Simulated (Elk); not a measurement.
**Which kernel shows the exciton? All-electron spectra of MgO (Fm-3m)**

Wanted: ε₂ and ε(0) of MgO (Fm-3m) at five levels, with cost.

Calculated with Elk 11.2.3 (patched build); PBE with a scissors shift, linear response and BSE, all-electron APW+lo.

**1. The starting structure**

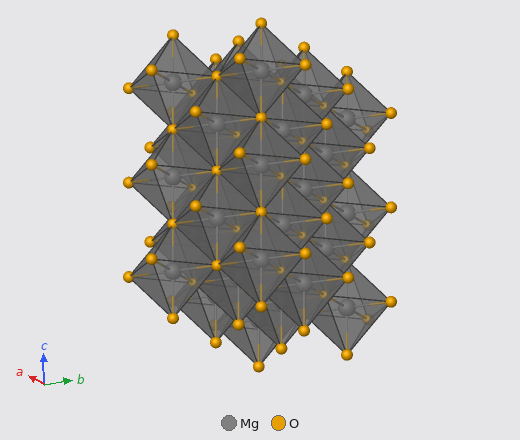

The starting structure, seen from a free direction (magnesium grey, oxygen orange). 2×1×2 cells are drawn. This picture shows the conventional cell, with its axes. Some periodic images of atoms are drawn too.

The cell and positions are those that the Materials Project relaxed with its own functionals (PBE, PBE+U or r2SCAN), kept fixed.

**2. Ground state**

File elk.in:

```
tasks
  0

xctype
  20

rgkmax
  8.5

gmaxvr
  18.0

lmaxapw
  10

lmaxo
  8

nxlo
  2

lorbcnd
  .true.

autolinengy
  .true.

tshift
  .false.

ngridk
  8 8 8

swidth
  0.0005

maxscl
  80

sppath
  './'

avec
  -0.0000000000 3.9627583152 3.9627583152
  3.9627583152 -0.0000000000 3.9627583152
  3.9627583152 3.9627583152 -0.0000000000

atoms
  2
  'Mg.in'
  1
  0.0000000000 0.0000000000 0.0000000000
  'O.in'
  1
  0.5000000000 0.5000000000 0.5000000000
```

Command:

```bash
> OMP_NUM_THREADS=4 elk > log
```

Numbers of over 12 decimals in the logs are rounded to 6 here.

The log of the run:

```text
┌─────────────────────────┐
│ Elk code version 11.2.3 │
└─────────────────────────┘

All units are atomic (Hartree, Bohr, etc.)

┌─────────────────────────────────────────────────┐
│ Ground-state run starting from atomic densities │
└─────────────────────────────────────────────────┘

Lattice vectors :
  -0.000000000       3.962758315       3.962758315
   3.962758315      -0.000000000       3.962758315
   3.962758315       3.962758315      -0.000000000

Reciprocal lattice vectors :
 -0.7927792723      0.7927792723      0.7927792723
  0.7927792723     -0.7927792723      0.7927792723
  0.7927792723      0.7927792723     -0.7927792723

Unit cell volume      :    124.4579816
Brillouin zone volume :    1.993043839

Muffin-tin inner radius fraction :   0.1000000000E-01

Nuclei treated as point charges

Species : 1 (Mg)
 parameters loaded from : Mg.in
 name : magnesium
 nuclear charge    :   -12.00000000
 electronic charge :    12.00000000
 atomic mass :    44305.30466
 muffin-tin radius :    2.152017073
 number of radial points in muffin-tin :    793
 inner part over the whole radius :   0.9819066994E-02
 number on inner part of muffin-tin    :    551
 approximate nuclear radius :   0.5710277704E-04
 number of mesh points to nuclear radius :    241
 atomic positions (lattice), magnetic fields (Cartesian) :
  1 :   0.00000000  0.00000000  0.00000000    0.00000000  0.00000000  0.00000000

Species : 2 (O)
 parameters loaded from : O.in
 name : oxygen
 nuclear charge    :   -8.000000000
 electronic charge :    8.000000000
 atomic mass :    29165.12205
 muffin-tin radius :    1.760741242
 number of radial points in muffin-tin :    593
 inner part over the whole radius :   0.9780923011E-02
 number on inner part of muffin-tin    :    407
 approximate nuclear radius :   0.5115538663E-04
 number of mesh points to nuclear radius :    173
 atomic positions (lattice), magnetic fields (Cartesian) :
  1 :   0.50000000  0.50000000  0.50000000    0.00000000  0.00000000  0.00000000

Total number of atoms per unit cell :    2
Total muffin-tin volume :    64.61225700
 ratio of muffin-tin to unit cell volume :   0.5191491632

Spin treatment :
 spin-unpolarised

Number of Bravais lattice symmetries :   48
Number of crystal symmetries         :   48
Crystal has inversion symmetry
Real symmetric eigensolver will be used

k-point grid :      8     8     8
k-point offset :    0.000000000       0.000000000       0.000000000
k-point set is reduced with full crystal symmetry group
Total number of k-points :       29

Muffin-tin radius times maximum |G+k| :    8.500000000
 using average radius
Maximum |G+k| for APW functions       :    4.344761069
Maximum (1/2)|G+k|²                   :    9.438474373
Maximum |G| for potential and density :    18.00000000
Constant for pseudocharge density :   10
 order of it for each species :   17  17
[...]
│ Loop number : 1 │
└─────────────────┘

Energies :
 Fermi                       :    -0.28064261619933E-01
 sum of occupied eigenvalues :     -143.69792168726
 electron kinetic            :      277.43663971930
 core electron kinetic       :      193.39518949267
 Coulomb                     :     -527.88237796247
 Coulomb potential           :     -384.73094143114
 nuclear-nuclear             :     -73.363042404075
 electron-nuclear            :     -526.94596877467
 Hartree                     :      72.426633216277
 Madelung                    :     -335.51690724690
 xc potential                :     -36.403619975427
 exchange                    :     -24.683046186092
 correlation                 :    -0.727133
 electron entropic           :    -0.98356977278123E-12
 total energy                :     -275.85591703557

Difference between fixed linearisation and Fermi energies (dlefe) :  -0.6470182082E-01

Density of states at Fermi energy :   0.2000003133E-06
 (states/Hartree/unit cell)

Estimated indirect band gap :   0.2465606197
 from k-point 1 to k-point 1
Estimated direct band gap   :   0.2465606197
 at k-point 1

Charges :
 core                        :    4.000000000
 valence                     :    16.00000000
 interstitial                :    1.397538335
 muffin-tins (core leakage)
  species : 1 (Mg)
   atom 1                    :    10.47987169     ( -0.9771169918E-07)
  species : 2 (O)
   atom 1                    :    8.122589977     ( -0.2651740640E-06)
 total in muffin-tins        :    18.60246167
 total calculated charge     :    19.99984682
 total charge                :    20.00000000
 error                       :   0.1531753924E-03

[... loops left out ...]

┌──────────────────┐
│ Loop number : 15 │
└──────────────────┘

Energies :
 Fermi                       :     0.174091
 sum of occupied eigenvalues :     -141.22241393932
 electron kinetic            :      275.88990812846
 core electron kinetic       :      193.34153183756
 Coulomb                     :     -526.46224210553
 Coulomb potential           :     -384.69859891051
 nuclear-nuclear             :     -73.363042404075
 electron-nuclear            :     -524.07807860796
 Hartree                     :      70.978878906498
 Madelung                    :     -334.11294265028
 xc potential                :     -32.413723157270
 exchange                    :     -24.411982641591
 correlation                 :    -0.732743
 electron entropic           :    -0.98001540255729E-12
 total energy                :     -275.71705999058

Difference between fixed linearisation and Fermi energies (dlefe) :  -0.8222392998E-01

Density of states at Fermi energy :   0.2000020680E-06
 (states/Hartree/unit cell)

Estimated indirect band gap :   0.1786028405
 from k-point 1 to k-point 1
Estimated direct band gap   :   0.1786028405
 at k-point 1

Charges :
 core                        :    4.000000000
 valence                     :    16.00000000
 interstitial                :    1.646919781
 muffin-tins (core leakage)
  species : 1 (Mg)
   atom 1                    :    10.62660462     ( -0.9771169651E-07)
  species : 2 (O)
   atom 1                    :    7.726475595     ( -0.2644059607E-06)
 total in muffin-tins        :    18.35308022
 total calculated charge     :    19.99985703
 total charge                :    20.00000000
 error                       :   0.1429688516E-03

┌──────────────────────────────┐
│ Self-consistent loop stopped │
└──────────────────────────────┘

Wrote STATE.OUT
```

Wall time 8.5 s (4 threads of Arm Neoverse V1, shared host); peak memory 0.11 GiB; 25 s of CPU time.

Gap 4.86 eV, least direct gap 4.86 eV on this mesh.

**3. TB09 potential**

The TB09 potential is fitted to give wider gaps than a GGA at the cost of a density functional; the difference of the two least direct gaps sets the scissors shift.

elk.in, as its differences from that of step 2:

```diff
@@ -4,3 +4,3 @@
 xctype
-  20
+  100 208 12
 
@@ -18,9 +18,3 @@
 
-nxlo
-  2
-
 lorbcnd
-  .true.
-
-autolinengy
   .true.
@@ -37,3 +31,12 @@
 maxscl
-  80
+  35
+
+mixtype
+  3
+
+epspot
+  1.e-5
+
+epsengy
+  1.0
```

Command:

```bash
> OMP_NUM_THREADS=4 elk > log
```

The log of the run:

```text
┌─────────────────────────┐
│ Elk code version 11.2.3 │
└─────────────────────────┘

All units are atomic (Hartree, Bohr, etc.)

┌─────────────────────────────────────────────────┐
│ Ground-state run starting from atomic densities │
└─────────────────────────────────────────────────┘

Lattice vectors :
  -0.000000000       3.962758315       3.962758315
   3.962758315      -0.000000000       3.962758315
   3.962758315       3.962758315      -0.000000000

Reciprocal lattice vectors :
 -0.7927792723      0.7927792723      0.7927792723
[...]
valence                     :    16.00000000
 interstitial                :    1.529423098
 muffin-tins (core leakage)
  species : 1 (Mg)
   atom 1                    :    10.51587040     ( -0.9771169873E-07)
  species : 2 (O)
   atom 1                    :    7.954706503     ( -0.2671435850E-06)
 total in muffin-tins        :    18.47057690
 total calculated charge     :    19.99982954
 total charge                :    20.00000000
 error                       :   0.1704609481E-03

Tran-Blaha '09 constant c :    1.433152205

┌──────────────────────────────┐
│ Self-consistent loop stopped │
└──────────────────────────────┘

Wrote STATE.OUT
[key lines of the parts left out:]
total energy                :     -250.22596829700
```

Wall time 31 s (4 threads); peak memory 0.12 GiB.

Gap 7.20 eV, least direct gap 7.20 eV on this mesh. The potential's own target was not met, but the gap had settled. The shift taken is 2.339 eV.

**4. Shifted mesh for spectra**

Spectra converge faster on a mesh shifted off the symmetry points, so the states are solved again there.

elk.in, as its differences from that of step 3:

```diff
@@ -4,3 +4,3 @@
 xctype
-  100 208 12
+  20
 
@@ -18,3 +18,9 @@
 
+nxlo
+  2
+
 lorbcnd
+  .true.
+
+autolinengy
   .true.
@@ -25,3 +31,3 @@
 ngridk
-  8 8 8
+  4 4 4
 
@@ -31,12 +37,9 @@
 maxscl
-  35
+  80
 
-mixtype
-  3
+vkloff
+  0.05 0.15 0.25
 
-epspot
-  1.e-5
-
-epsengy
-  1.0
+nempty
+  10
```

Command:

```bash
> OMP_NUM_THREADS=4 elk > log
```

The log of the run:

```text
┌─────────────────────────┐
│ Elk code version 11.2.3 │
└─────────────────────────┘

All units are atomic (Hartree, Bohr, etc.)

┌─────────────────────────────────────────────────┐
│ Ground-state run starting from atomic densities │
└─────────────────────────────────────────────────┘

Lattice vectors :
  -0.000000000       3.962758315       3.962758315
   3.962758315      -0.000000000       3.962758315
   3.962758315       3.962758315      -0.000000000

Reciprocal lattice vectors :
 -0.7927792723      0.7927792723      0.7927792723
[...]
Charges :
 core                        :    4.000000000
 valence                     :    16.00000000
 interstitial                :    1.646134823
 muffin-tins (core leakage)
  species : 1 (Mg)
   atom 1                    :    10.62623542     ( -0.9771169873E-07)
  species : 2 (O)
   atom 1                    :    7.727629755     ( -0.2644035875E-06)
 total in muffin-tins        :    18.35386518
 total calculated charge     :    19.99987030
 total charge                :    20.00000000
 error                       :   0.1297022717E-03

┌──────────────────────────────┐
│ Self-consistent loop stopped │
└──────────────────────────────┘

Wrote STATE.OUT
[key lines of the parts left out:]
total energy                :     -275.71680799948
```

It took 15 s on 4 threads; peak memory 0.11 GiB; 53 s of CPU time.

Gap 5.09 eV, least direct gap 5.09 eV on this mesh.

**5. Independent particles**

The simplest spectrum: a sum over transitions, no local fields.

elk.in, as its differences from that of step 4:

```diff
@@ -1,3 +1,4 @@
 tasks
-  0
+  120
+  121
 
@@ -33,8 +34,2 @@
 
-swidth
-  0.0005
-
-maxscl
-  80
-
 vkloff
@@ -44,2 +39,20 @@
   10
+
+swidth
+  0.00551
+
+scissor
+  0.08595
+
+gmaxrf
+  2.5
+
+wplot
+  323 100 0
+  0.0 0.5953
+
+optcomp
+  1 1
+  2 2
+  3 3
```

Command:

```bash
> OMP_NUM_THREADS=4 elk > log
```

The log of the run:

```text
┌─────────────────────────────────┐
│ Elk code version 11.2.3 started │
└─────────────────────────────────┘

Info(readinput): the functional depends on the density's gradient
 muffin-tin radial points multiplied by    2.00000
 (not where nrmtscf is given)

┌────────────────────┐
│ Current task : 120 │
└────────────────────┘
Info(checkmt): changed muffin-tin radius of species 1 (Mg) from   2.2000 to   2.1520
Info(checkmt): changed muffin-tin radius of species 2 (O) from   1.8000 to   1.7607

Info(genpmat): 1 of 64 k-points
Info(genpmat): 2 of 64 k-points
[... further progress lines ...]

Info(writepmat):
 momentum matrix elements written to file PMAT.OUT

┌────────────────────┐
│ Current task : 121 │
└────────────────────┘
Info(dielectric): 1 of 64 k-points
Info(dielectric): 2 of 64 k-points
[... further progress lines ...]

Info(dielectric):
 dielectric tensor written to EPSILON_ij.OUT
 optical conductivity written to SIGMA_ij.OUT
 for components
  i = 1, j = 1
  i = 2, j = 2
  i = 3, j = 3

┌──────────────────┐
│ Elk code stopped │
└──────────────────┘
```

Run time: 1 s. Hardware: 4 threads; peak memory 0.08 GiB; 3 s of CPU time.

ε(0) = 2.92, tallest peak 7.21 at 13.29 eV.

**6. RPA with local fields**

Local fields come in through the Hartree kernel.

elk.in, as its differences from that of step 5:

```diff
@@ -1,4 +1,3 @@
 tasks
-  120
-  121
+  320
 
@@ -47,3 +46,3 @@
 gmaxrf
-  2.5
+  1.5
 
@@ -57,2 +56,5 @@
   3 3
+
+fxctype
+  1
```

Command:

```bash
> OMP_NUM_THREADS=4 elk > log
```

The log of the run:

```text
┌─────────────────────────────────┐
│ Elk code version 11.2.3 started │
└─────────────────────────────────┘

Info(readinput): the functional depends on the density's gradient
 muffin-tin radial points multiplied by    2.00000
 (not where nrmtscf is given)

┌────────────────────┐
│ Current task : 320 │
└────────────────────┘
Info(checkmt): changed muffin-tin radius of species 1 (Mg) from   2.2000 to   2.1520
Info(checkmt): changed muffin-tin radius of species 2 (O) from   1.8000 to   1.7607
Info(tddftlr): 1 of 64 k-points
Info(tddftlr): 2 of 64 k-points
[... further progress lines ...]

Info(tddftlr):
 Dielectric tensor written to EPSILON_TDDFT_ij.OUT
 Inverse written to EPSINV_TDDFT_ij.OUT
 Macroscopic part written to EPSM_TDDFT_ij.OUT
 for components
  i = 1, j = 1
  i = 2, j = 2
  i = 3, j = 3

 Faraday angle parameters Δδ and Δβ written to FARADAY.OUT
 MOKE Kerr angle written to KERR_TDDFT.OUT
 Magnetic linear dichroism (MLD) spectrum written to MLD.OUT

 Note that the q-vector is zero and therefore the head of the
 tensor is a 3 × 3 matrix and the wings are 3 × ngrf matrices

┌──────────────────┐
│ Elk code stopped │
└──────────────────┘
```

Wall time 2.1 s (4 threads); peak memory 0.08 GiB; 7.3 s of CPU time.

ε(0) = 2.83, tallest peak 6.63 at 13.29 eV.

**7. Bootstrap kernel**

The bootstrap kernel is long-ranged and tied to the screening, and can bind an exciton.

elk.in, as its differences from that of step 6:

```diff
@@ -58,3 +58,3 @@
 fxctype
-  1
+  210
```

Command:

```bash
> OMP_NUM_THREADS=4 elk > log
```

The log of the run:

```text
┌─────────────────────────────────┐
│ Elk code version 11.2.3 started │
└─────────────────────────────────┘

Info(readinput): the functional depends on the density's gradient
 muffin-tin radial points multiplied by    2.00000
 (not where nrmtscf is given)

┌────────────────────┐
│ Current task : 320 │
└────────────────────┘
Info(checkmt): changed muffin-tin radius of species 1 (Mg) from   2.2000 to   2.1520
Info(checkmt): changed muffin-tin radius of species 2 (O) from   1.8000 to   1.7607
Info(tddftlr): 1 of 64 k-points
Info(tddftlr): 2 of 64 k-points
[... further progress lines ...]
Info(tddftlr): done 10 bootstrap iterations
 head of matrix v⁻¹⸍² f_xc v⁻¹⸍² :   0.2685589922
  multiplied by -4π gives α :   -3.374811828

Info(tddftlr):
 Dielectric tensor written to EPSILON_TDDFT_ij.OUT
 Inverse written to EPSINV_TDDFT_ij.OUT
 Macroscopic part written to EPSM_TDDFT_ij.OUT
 for components
  i = 1, j = 1
  i = 2, j = 2
  i = 3, j = 3

 Faraday angle parameters Δδ and Δβ written to FARADAY.OUT
 MOKE Kerr angle written to KERR_TDDFT.OUT
 Magnetic linear dichroism (MLD) spectrum written to MLD.OUT

 Note that the q-vector is zero and therefore the head of the
 tensor is a 3 × 3 matrix and the wings are 3 × ngrf matrices

┌──────────────────┐
│ Elk code stopped │
└──────────────────┘
```

Run time: 2.2 s. Hardware: 4 threads; peak memory 0.08 GiB.

ε(0) = 3.47, tallest peak 8.42 at 9.33 eV.

**8. Adiabatic LDA kernel**

A local kernel lacks the 1/q² term that binds excitons in a solid.

elk.in, as its differences from that of step 7:

```diff
@@ -58,3 +58,3 @@
 fxctype
-  210
+  3
```

Command:

```bash
> OMP_NUM_THREADS=4 elk > log
```

The log of the run:

```text
┌─────────────────────────────────┐
│ Elk code version 11.2.3 started │
└─────────────────────────────────┘

Info(readinput): the functional depends on the density's gradient
 muffin-tin radial points multiplied by    2.00000
 (not where nrmtscf is given)

┌────────────────────┐
│ Current task : 320 │
└────────────────────┘
Info(checkmt): changed muffin-tin radius of species 1 (Mg) from   2.2000 to   2.1520
Info(checkmt): changed muffin-tin radius of species 2 (O) from   1.8000 to   1.7607
Info(tddftlr): 1 of 64 k-points
Info(tddftlr): 2 of 64 k-points
[... further progress lines ...]

Info(tddftlr):
 Dielectric tensor written to EPSILON_TDDFT_ij.OUT
 Inverse written to EPSINV_TDDFT_ij.OUT
 Macroscopic part written to EPSM_TDDFT_ij.OUT
 for components
  i = 1, j = 1
  i = 2, j = 2
  i = 3, j = 3

 Faraday angle parameters Δδ and Δβ written to FARADAY.OUT
 MOKE Kerr angle written to KERR_TDDFT.OUT
 Magnetic linear dichroism (MLD) spectrum written to MLD.OUT

 Note that the q-vector is zero and therefore the head of the
 tensor is a 3 × 3 matrix and the wings are 3 × ngrf matrices

┌──────────────────┐
│ Elk code stopped │
└──────────────────┘
```

It took 2.6 s on 4 threads; peak memory 0.08 GiB; 7.8 s of CPU time.

ε(0) = 2.86, tallest peak 6.82 at 13.29 eV.

**9. Inverse dielectric matrix**

The static inverse dielectric matrix screens the electron-hole attraction in the next steps.

elk.in, as its differences from that of step 8:

```diff
@@ -1,3 +1,3 @@
 tasks
-  320
+  180
 
@@ -46,3 +46,3 @@
 gmaxrf
-  1.5
+  2.5
 
@@ -56,5 +56,2 @@
   3 3
-
-fxctype
-  3
```

Command:

```bash
> OMP_NUM_THREADS=4 elk > log
```

The log of the run:

```text
┌─────────────────────────────────┐
│ Elk code version 11.2.3 started │
└─────────────────────────────────┘

Info(readinput): the functional depends on the density's gradient
 muffin-tin radial points multiplied by    2.00000
 (not where nrmtscf is given)

┌────────────────────┐
│ Current task : 180 │
└────────────────────┘
Info(checkmt): changed muffin-tin radius of species 1 (Mg) from   2.2000 to   2.1520
Info(checkmt): changed muffin-tin radius of species 2 (O) from   1.8000 to   1.7607

Info(epsinv): 1 of 8 q-points
Info(epsinv): 2 of 8 q-points
[... further progress lines ...]

Info(writeepsinv):
 inverse RPA dielectric function, ϵ⁻¹(G,G',q,w), written to EPSINV.OUT

┌──────────────────┐
│ Elk code stopped │
└──────────────────┘
```

The job ended after 18 s (4 threads; peak memory 0.08 GiB; 68 s of CPU time).

(Continued in part 2 of 2.)

[Paths, hosts, dates, memory and timing lines, banners, echoed tables and standing remarks are left out of the program output.]

[Logs are printed without paths, hosts, clocks, repeated set-up lines and the standing remarks that a program may print on its own settings, such as how far it seeks lower states.]

[Runs of the session that timed out or met a known fault of the program may be left out.]

[Hosts, paths, dates, database ids (printed as entryN), source tags and the programs' standing remarks are cut or masked in the printed files.]
